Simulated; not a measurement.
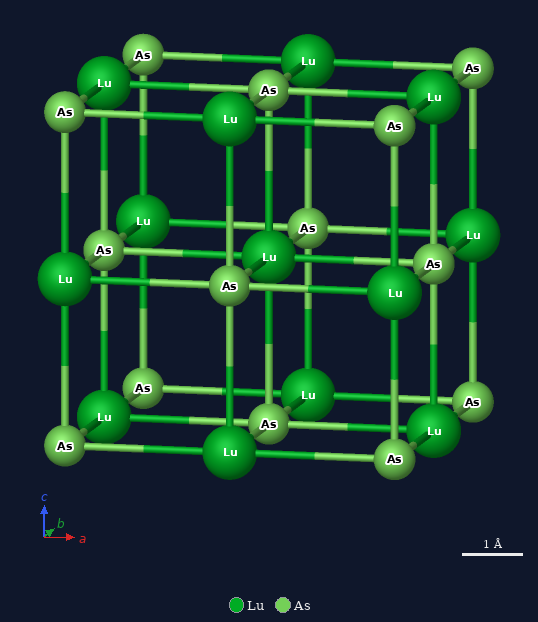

Figure 1. The structure (ball-and-stick view of the cell 4 times as large as that of the calculation, set on its symmetry axes, seen slightly off an axis).

**LuAs: single-point calculation**

The run: single-point calculation of LuAs (Fm-3m, 2 atoms in the cell). Method and program: DFT PBE, scalar-relativistic, plane waves, PAW; levels and slopes on a dense k mesh at the converged density, no spin polarisation.

The structure derives from a Materials Project entry.

**Output**
```
Engine: dft, x86_64-unknown-linux-gnu
Pseudopotentials: kind: paw
Pseudopotential: Lu, paw, valence charge 25, recommended cutoff 420 eV (normal), Lu.paw
Pseudopotential: As, paw, valence charge 15, recommended cutoff 420 eV (normal), As.paw
Functional definition: PBE
  parameter kappa = 0.804
  parameter beta = 0.06672455060314922
  exchange = pbe_x(kappa = kappa, mu = beta*pi^2/3)
  correlation = pbe_c(beta = beta)
Crystal: 2 atoms, lattice volume = 45.725 Å³
Basis set: ecut = 420 eV, 893 PW (Γ), exchange–correlation on 54×54×54 points (8 copies of the dense FFT grid, shifted against one another)
Bands: 24, of which v1, the nominal top of the filled ones, is band 20 counted from 1 (19 counted from 0)
Symmetry: 48 space group operations
Space group: Fm-3m (ITA 225), of the structure as read, at distance tolerance 3.6e-5 Å
k-points: 72 of 1728
Non-local potential: Lu, projectors of the file, l = 0: 3, l = 1: 2, l = 2: 2, l = 3: 3
Non-local potential: As, projectors of the file, l = 0: 2, l = 1: 2, l = 2: 3, l = 3: 1
PAW form: soft (Blöchl's): semilocal exchange-correlation on the pseudo side does not see the compensation charge
PAW one-centre angular grid: Lu, 590 points (default); XC on 64 Gauss nodes
PAW one-centre angular grid: As, 590 points (default); XC on 64 Gauss nodes
Initial density: superposition of atomic densities (neutral atoms: chi_scale 0, normalization atom), corrected by the library's trained network
Initial wavefunctions: pseudopotential atomic-orbital guess
Functional: x = pbe(κ = 0.804, μ = 0.2195149727645171), c = pbe(β = 0.06672455060314922)
SCF iter   1: F=—  HF=-19591.434178 eV  |F-HF|=—  |Δ(HF+E_count)|=         —  Δρ=7.01e-4  dr2=2.77e-4  ethr=1.77e-3  ⟨swp⟩=5.0  Hψ=8353  notcnv=0
preconditioner: auto → none  [insulator: Δε(μ)=0.107 eV  Ē_g=12.964 eV  σ=0.050 eV  W_gap=0.66  n_scr=14 (ndim 8)  ℏωp=29.1 eV  f_vac=0.000  D(μ)=0.29/eV (n_scr^D=0)  ε∞_Penn≈6.0]
SCF iter   2: F=—  HF=-19591.432164 eV  |F-HF|=—  |Δ(HF+E_count)|=   2.01e-3  Δρ=3.74e-4  dr2=4.15e-5  ethr=6.93e-7  ⟨swp⟩=3.6  Hψ=5463  notcnv=0  defer=1
SCF iter   3: F=—  HF=-19591.432160 eV  |F-HF|=—  |Δ(HF+E_count)|=   3.51e-6  Δρ=2.19e-4  dr2=8.10e-6  ethr=1.04e-7  ⟨swp⟩=2.8  Hψ=4131  notcnv=0  defer=1
SCF iter   4: F=—  HF=-19591.432176 eV  |F-HF|=—  |Δ(HF+E_count)|=   1.55e-5  Δρ=1.03e-4  dr2=2.29e-6  ethr=2.03e-8  ⟨swp⟩=3.1  Hψ=4072  notcnv=0  defer=1
SCF iter   5: F=—  HF=-19591.432176 eV  |F-HF|=—  |Δ(HF+E_count)|=   2.19e-7  Δρ=1.98e-5  dr2=7.34e-8  ethr=5.72e-9  ⟨swp⟩=2.8  Hψ=3541  notcnv=0  defer=1
SCF iter   6: F=—  HF=-19591.432176 eV  |F-HF|=—  |Δ(HF+E_count)|=   8.55e-8  Δρ=3.83e-6  dr2=2.88e-9  ethr=1.84e-10  ⟨swp⟩=3.0  Hψ=3549  notcnv=0  defer=1
SCF iter   7: F=—  HF=-19591.432176 eV  |F-HF|=—  |Δ(HF+E_count)|=   1.28e-9  Δρ=1.05e-6  dr2=2.23e-10  ethr=7.19e-12  ⟨swp⟩=3.1  Hψ=3990  notcnv=0  defer=1
SCF iter   8: F=—  HF=-19591.432176 eV  |F-HF|=—  |Δ(HF+E_count)|=  2.95e-10  Δρ=1.12e-7  dr2=2.53e-12  ethr=1.00e-12  ⟨swp⟩=6.9  Hψ=13943  notcnv=0
SCF iter   9: F=-19591.432176 eV  HF=-19591.432176 eV  |F-HF|=3.64e-12  |Δ(HF+E_count)|=  7.28e-12  Δρ=2.29e-8  dr2=6.63e-14  ethr=1.00e-12  ⟨swp⟩=7.0  Hψ=10045  notcnv=0
SCF 1 converged in 9 iterations: F = -19591.432176 eV  dr2 = 6.63e-14
  greatest PAW one-centre occupation: 0.999 electrons in one spin orbital (limit 2), on the As atom at site 1 (counted from 0), in its partial waves of l = 2
NSCF: frozen V_eff on 1661 k-points
SCF converged after 9 iterations
Free energy (F): -19591.432176 eV
Harris-Foulkes:  -19591.432176 eV  (|F-HF|=3.64e-12)
Internal energy: -19591.431812 eV  (E = F + TS)
E sigma→0 (E₀):  -19591.431994 eV
Entropy (-TS):   -0.000364 eV (-0.182 meV/atom)
Fermi energy:    13.554350 eV
--- Per-component energies (eV) ---
  E_band       = -180.396089
  E_kinetic    = 523.766648
  E_local      = -8209.699235  (includes V_loc(G=0)·N_el)
  E_nonlocal   = -95.312252
  E_hartree    = 3677.601747
  E_xc         = -299.200142
  E_vxc        = -340.000040  (∫ρ·V_xc dr)
  E_paw        = -9208.885201  (= ΣΔE_a)
  E_vpaw       = 585.645251  (= ΣTr[D̂ρ^β])
  E_aug_tail   = 0.000036  (compensation charges beyond the density's cutoff)
  E_ewald      = -5979.703412
  E_smearing   = -0.000364  (= −TS)
  E_closure    = -0.000000  (closes the sum)
  Σ components = -19591.432176   (vs F -19591.432176, Δ=0.00e0)
--- Forces (eV/Å), atoms counted from 1 ---
  atom   1  Lu     0.00000000    -0.00000000     0.00000000
  atom   2  As    -0.00000000     0.00000000     0.00000000
  max |Σ_I F_I| component: 1.74e-28 eV/Å
--- Stress (GPa, compression-positive) ---
        0.817251      -0.000000       0.000000
       -0.000000       0.817251      -0.000000
        0.000000      -0.000000       0.817251
  P = ⅓ Tr σ = 0.8173 GPa (8.173 kbar)
--- Band table (eV; the first three rows and the last of 72) ---
  k-point 0: bands = ["-42.5517", "-21.0456", "-21.0456", "-21.0295", "-21.0295", "-21.0295", "-13.2037", "-13.2037", "-13.2037", "1.9211", "8.6294", "8.6294", "8.6294", "8.6657", "8.7107", "8.7107", "8.7107", "14.1315", "14.1315", "14.1315", "15.0392", "15.0392", "15.0392", "15.9315"]
  k-point 1: bands = ["-42.5515", "-21.0457", "-21.0457", "-21.0295", "-21.0294", "-21.0294", "-13.2130", "-13.2042", "-13.2042", "2.0079", "8.6268", "8.6329", "8.6329", "8.6670", "8.7084", "8.7084", "8.7108", "13.2528", "13.6517", "13.6517", "15.2243", "15.2243", "15.3156", "16.4718"]
  k-point 2: bands = ["-42.5508", "-21.0461", "-21.0461", "-21.0294", "-21.0293", "-21.0293", "-13.2384", "-13.2055", "-13.2055", "2.2578", "8.6197", "8.6432", "8.6432", "8.6707", "8.7026", "8.7026", "8.7110", "11.9324", "12.9181", "12.9181", "15.4767", "15.5736", "15.5736", "17.5765"]
  k-point 71: bands = ["-42.5470", "-21.0465", "-21.0450", "-21.0289", "-21.0289", "-21.0276", "-13.2835", "-13.2835", "-13.2494", "3.5028", "8.6494", "8.6724", "8.6724", "8.6913", "8.6913", "8.6975", "8.7117", "10.7283", "10.7283", "10.7953", "16.5579", "16.5579", "16.8641", "18.6155"]
--- Fermi surface from the table of eigenstates, both spin states counted (twice the sheets' area in a run without spin) ---
  How far the three rows differ hints at the mesh's error and does not bound it.
  reading                E - E_F (eV)   area (Å⁻²)  resistivity times mean free path along x, y, z (Ω·m²), under one mean free path over the surface
  by tetrahedra               -0.0327        5.579  5.4795e-15  5.4795e-15  5.4795e-15
  by the states' slopes       -0.0355        5.721  5.3437e-15  5.3437e-15  5.3437e-15
  on every second point       -0.0276        5.263  5.8083e-15  5.8083e-15  5.8083e-15
```

This output came from the following input.

**The input**
```yaml
crystal:
  lattice:
    - [0.0, 2.838190747, 2.838190747]
    - [2.838190747, 0.0, 2.838190747]
    - [2.838190747, 2.838190747, 0.0]
  atoms:
    - { symbol: Lu, position: [0.5, 0.5, 0.5] }
    - { symbol: As, position: [0.0, 0.0, 0.0] }
basis:
  ecutwfc: 420
kpoints:
  mp_grid: { grid: [12, 12, 12] }
hamiltonian:
  xc: pbe
scf:
  occupations: { method: gaussian, width: 0.05 }
output:
  forces: true
  eigenvalues: true
  eigenstates:
    nscf_kmesh: { grid: [40, 40, 40] }
    top_band: c6
    de_dk: true
    localisation: true
  stress: true
checkpoint:
  write: ck
  compress: false
  write_wavefunctions: false
  write_every: 100000
```

Launch command:
```bash
dft run input.yaml --threads 2 --pin off --max-ram 5120MiB --backend cpu --events-out ev --progress --plain --runs-dir out
```

**Key numbers**

```csv
quantity,value
outcome,converged
space group (tolerance 0.01 Å),Fm-3m (225)
electrons treated,40
free energy,−19591.4322 eV
Fermi energy,13.554 eV
pressure,0.82 GPa
largest force (length of the vector),under 0.001 eV/Å
hardware,"2 threads of Intel Xeon @ 2.50GHz (Skylake/Cascade Lake), 32 GiB of memory available, shared host"
wall time,40 s (CPU time 78 s)
peak memory,1.1 GiB
```
